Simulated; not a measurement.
Single-point calculation of C

System: C (Cmme, 4 atoms in the cell).
Method: DFT PBE+D3(BJ), scalar-relativistic, plane waves, PAW, no spin polarisation.

The structure derives from a Materials Project entry. It belongs to a series of runs on one base structure; here: the database's cell and atoms. Figures and captions count atoms from 1; the log counts them from 0 in places.

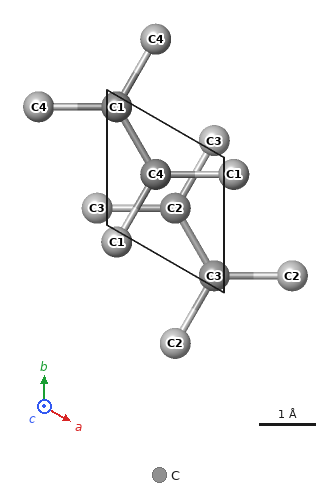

**Figure 1.** The input geometry (ball-and-stick view of the cell of the calculation, along the c axis; neighbours outside the cell are drawn fainter; atoms are numbered from 1 in the order of the input). Near neighbours in the crystal (not all of them lie inside the picture): C has 3 C at 1.42 Å.

### Summary

- outcome: converged
- space group (tolerance 0.01 Å): Cmme (67)
- electrons treated: 16
- free energy: −1004.3214 eV
- Fermi energy: 6.346 eV
- gap on the k-point mesh: 0.02 eV
- pressure: 2.65 GPa
- largest force (length of the vector): 0.025 eV/Å
- hardware: 1 thread of AMD EPYC (Zen 3), 189 GiB of memory available, shared host
- wall time: 13 s
- peak memory: 0.44 GiB

### The input
```yaml
crystal:
  lattice:
    - [1.22804797, -2.12706182, 0.0]
    - [1.22804797, 2.12706182, 0.0]
    - [0.0, 0.0, 7.17326776]
  atoms:
    - { symbol: C, position: [0.08337946, 0.91662054, 0.7531376] }
    - { symbol: C, position: [0.58337946, 0.41662054, 0.2468624] }
    - { symbol: C, position: [0.91662054, 0.08337946, 0.2468624] }
    - { symbol: C, position: [0.41662054, 0.58337946, 0.7531376] }
basis:
  ecutwfc: 420
kpoints:
  mp_grid: { grid: [18, 18, 6] }
hamiltonian:
  xc: pbe
  dispersion: d3bj
scf:
  occupations: { method: gaussian, width: 0.1 }
output:
  forces: true
  stress: true
  eigenvalues: true
  populations: true
  write_density: true
  write_potential: true
  elf: true
  volumetric_format: npy
```

Run as:
```bash
dft run input.yaml --threads 1 --pin off --max-ram 2560MiB --backend cpu --events-out ev --progress --plain --runs-dir out
```

### What the program printed
```
Engine: dft, x86_64-unknown-linux-gnu
Pseudopotentials: kind: paw
Pseudopotential: C, paw, valence charge 4, recommended cutoff 420 eV (normal), C.paw
Functional definition: PBE
  parameter kappa = 0.804
  parameter beta = 0.06672455060314922
  exchange = pbe_x(kappa = kappa, mu = beta*pi^2/3)
  correlation = pbe_c(beta = beta)
Crystal: 4 atoms, lattice volume = 37.475 Å³
Basis set: ecut = 420 eV, 713 PW (Γ), exchange–correlation on 36×36×96 points (8 copies of the dense FFT grid, shifted against one another)
Bands: 12, of which v1, the nominal top of the filled ones, is band 8 counted from 1 (7 counted from 0)
Symmetry: 8 space group operations
Space group: Cmme (ITA 67), of the structure as read, at distance tolerance 3.3e-5 Å
k-points: 364 of 1944
Non-local potential: C, projectors of the file, l = 0: 2, l = 1: 2, l = 2: 1
PAW form: soft (Blöchl's): semilocal exchange-correlation on the pseudo side does not see the compensation charge
PAW one-centre angular grid: C, 110 points (default); XC on 64 Gauss nodes
Initial density: superposition of atomic densities (neutral atoms: chi_scale 0, normalization atom), corrected by the library's trained network
Initial wavefunctions: pseudopotential atomic-orbital guess
Functional: x = pbe(κ = 0.804, μ = 0.2195149727645171), c = pbe(β = 0.06672455060314922)
SCF iter   1: F=—  HF=-1004.321937 eV  |F-HF|=—  |Δ(HF+E_count)|=         —  Δρ=3.01e-3  dr2=4.02e-3  ethr=1.77e-3  ⟨swp⟩=5.5  Hψ=24370  notcnv=0
preconditioner: auto → none  [metal: Δε(μ)=0.024 eV  Ē_g=15.725 eV  σ=0.100 eV  W_gap=0.13  n_scr=4 (ndim 8)  ℏωp=24.3 eV  f_vac=0.055  D(μ)=0.08/eV (n_scr^D=0)  sad-step TF]
SCF iter   2: F=—  HF=-1004.321810 eV  |F-HF|=—  |Δ(HF+E_count)|=   1.27e-4  Δρ=1.83e-3  dr2=1.88e-3  ethr=2.51e-5  ⟨swp⟩=1.3  Hψ=7671  notcnv=0
SCF iter   3: F=—  HF=-1004.321373 eV  |F-HF|=—  |Δ(HF+E_count)|=   4.37e-4  Δρ=3.31e-4  dr2=2.48e-5  ethr=1.18e-5  ⟨swp⟩=2.2  Hψ=7339  notcnv=0
SCF iter   4: F=—  HF=-1004.321426 eV  |F-HF|=—  |Δ(HF+E_count)|=   5.29e-5  Δρ=9.80e-5  dr2=1.77e-5  ethr=1.55e-7  ⟨swp⟩=2.3  Hψ=7189  notcnv=0
SCF iter   5: F=—  HF=-1004.321421 eV  |F-HF|=—  |Δ(HF+E_count)|=   4.87e-6  Δρ=2.68e-5  dr2=7.74e-7  ethr=1.11e-7  ⟨swp⟩=2.0  Hψ=5899  notcnv=0
SCF iter   6: F=-1004.321421 eV  HF=-1004.321421 eV  |F-HF|=7.31e-10  |Δ(HF+E_count)|=   9.80e-8  Δρ=5.58e-6  dr2=1.58e-8  ethr=6.25e-10  ⟨swp⟩=10.2  Hψ=32299  notcnv=0
SCF 1 converged in 6 iterations: F = -1004.321421 eV  dr2 = 1.58e-8
  greatest PAW one-centre occupation: 0.675 electrons in one spin orbital (limit 2), on the C atom at site 3 (counted from 0), in its partial waves of l = 0
```

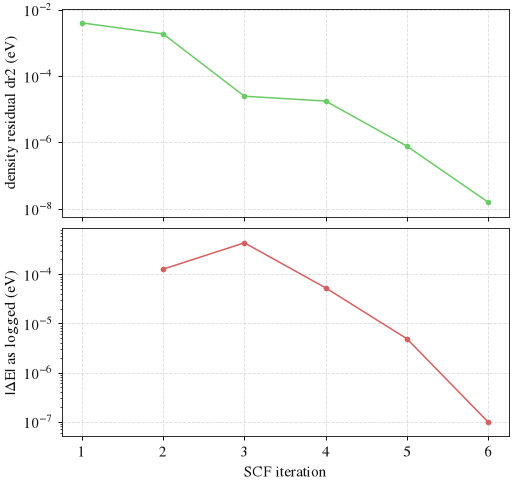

**Figure 2.** Convergence of the self-consistent field: density residual dr2 and size of the energy change against the SCF iteration. The residual falls at every step.

```
SCF converged after 6 iterations
Free energy (F): -1004.321421 eV
Harris-Foulkes:  -1004.321421 eV  (|F-HF|=7.31e-10)
Internal energy: -1004.321012 eV  (E = F + TS)
E sigma→0 (E₀):  -1004.321217 eV
Entropy (-TS):   -0.000409 eV (-0.102 meV/atom)
Fermi energy:    6.346362 eV
--- Per-component energies (eV) ---
  E_band       = -45.290382
  E_kinetic    = 364.887477
  E_local      = -688.542378  (includes V_loc(G=0)·N_el)
  E_nonlocal   = 109.528612
  E_hartree    = 217.177112
  E_xc         = -192.335716
  E_vxc        = -238.146404  (∫ρ·V_xc dr)
  E_paw        = -397.504902  (= ΣΔE_a)
  E_vpaw       = -27.371454  (= ΣTr[D̂ρ^β])
  E_aug_tail   = 0.000029  (compensation charges beyond the density's cutoff)
  E_ewald      = -416.953384
  E_disp       = -0.577863  (pairwise vdW)
  E_smearing   = -0.000409  (= −TS)
  E_closure    = 0.000000  (closes the sum)
  Σ components = -1004.321421   (vs F -1004.321421, Δ=0.00e0)
--- Forces (eV/Å), atoms counted from 1 ---
  atom   1  C      0.00000000     0.02458241    -0.00605859
  atom   2  C      0.00000000     0.02458241     0.00605859
  atom   3  C     -0.00000000    -0.02458241     0.00605859
  atom   4  C     -0.00000000    -0.02458241    -0.00605859
  max |Σ_I F_I| component: 3.33e-16 eV/Å
--- Stress (GPa, compression-positive) ---
        4.691044      -0.000000      -0.000000
       -0.000000       4.535162      -0.000000
       -0.000000      -0.000000      -1.265128
  P = ⅓ Tr σ = 2.6537 GPa (26.537 kbar)
--- Band table (eV; the first three rows and the last of 364) ---
  k-point 0: bands = ["-13.3415", "-13.1660", "-1.9924", "-0.6141", "3.3165", "3.3220", "3.3230", "3.3408", "10.1156", "14.7366", "14.7696", "14.7896"]
  k-point 1: bands = ["-13.3303", "-13.1781", "-1.9129", "-0.7227", "3.3169", "3.3222", "3.3246", "3.3398", "10.3850", "14.7406", "14.7709", "14.7887"]
  k-point 2: bands = ["-13.2997", "-13.2106", "-1.6894", "-1.0025", "3.3178", "3.3209", "3.3275", "3.3366", "11.1422", "13.5953", "14.7494", "14.7742"]
  k-point 363: bands = ["-7.9645", "-7.9503", "-6.9670", "-6.9562", "-0.0978", "-0.0941", "3.9279", "4.0042", "7.9826", "8.0524", "13.8420", "13.8660"]
--- Löwdin populations: 4 sites ---
  site symbol       q [e]
     0      C      3.9633
     1      C      3.9633
     2      C      3.9633
     3      C      3.9633
  spilling = 0.009184 (of n_electrons = 16.000000)
```

### File populations.tsv
```
# site	symbol	l	j	q
# orbitals = lowdin
# n_electrons = 16.000000
# spilling = 0.009184
0	C	0_2S	-	0.904357
0	C	1_2P	-	3.058905
1	C	0_2S	-	0.904357
1	C	1_2P	-	3.058905
2	C	0_2S	-	0.904357
2	C	1_2P	-	3.058905
3	C	0_2S	-	0.904357
3	C	1_2P	-	3.058905
```

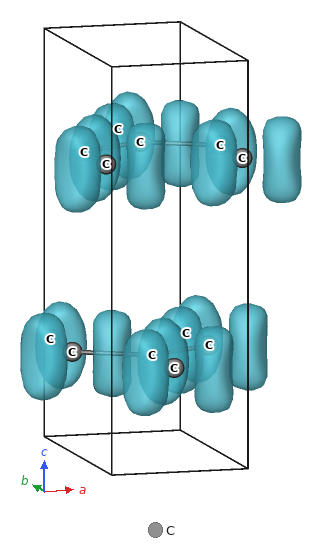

**Figure 3.** Isosurface of the ELF at 0.75 (cyan), seen slightly off an axis. Only the valence region is drawn (cores and ρ < 0.01 e/Å³ removed). Sticks mark near contacts. The outline is the cell set on symmetry axes. Profiles from the grid: C–C (1.42 Å): the ELF peaks at about 0.95 between the atoms, which marks a shared electron pair. In a PAW calculation such maps are meaningful between the atoms, not at the nuclei.

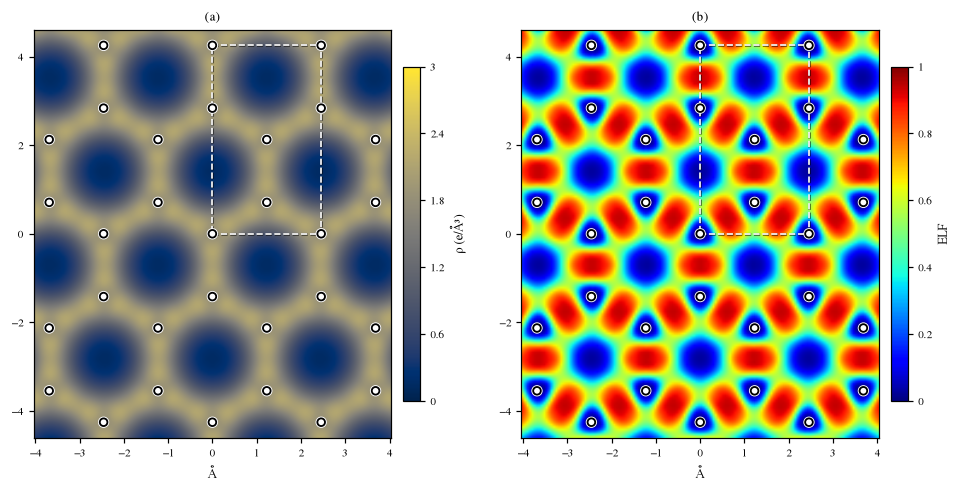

**Figure 4.** (a) valence charge density (pseudo); (b) ELF on the (001) plane of the conventional cell. Circles mark the nuclei in the plane (C). The section cuts through C sites. C–C (1.42 Å): ρ at the midpoint is about 2 e/Å³; the ELF peaks at about 0.95 between the atoms, which marks a covalent bond. Away from the nuclei the density in this plane falls to 0.15 e/Å³ at its lowest.
